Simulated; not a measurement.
# BaTiO₃: ε₂ with and without spin–orbit coupling

BaTiO₃ in the cubic space group Pm3̄m; a = 4.006 Å. Both runs use PBE on 6 × 6 × 6 k-points, for independent particles; one adds spin–orbit coupling. The plot shows ε₂.

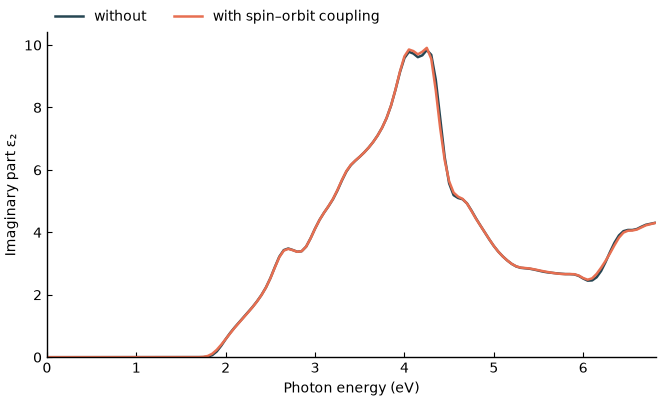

| run | smallest vertical gap (eV) | ε∞ | one peak of ε₂ (eV) |
| --- | --- | --- | --- |
| without | 1.91 | 6.84 | 4.3 |
| with spin–orbit coupling | 1.86 | 6.84 | 4.2 |

The coupling changes the smallest vertical gap by −0.05 eV. In the range drawn the two curves lie at most 3 % of the tallest peak apart. Small bumps can be left over from the k-mesh. Excitons are missing, so measured absorption is stronger near its onset. Local fields are left out. PBE as a rule gives too small a gap.

As a pure bulk crystal this form is stable only at raised temperature.

Unless a measurement is named, the values are calculated.

Wall times of the underlying runs (SCF and optical response, BaTiO3, 5 atoms, k-mesh 6×6×6, cutoff 420 eV, dense mesh 6×6×6), all on 4 threads of Intel Xeon Platinum 8259CL at 2.50GHz (Skylake/Cascade Lake), shared host:

| level | wall time |
| --- | --- |
| PBE | 14 s |
| PBE, spin-orbit | 86 s |
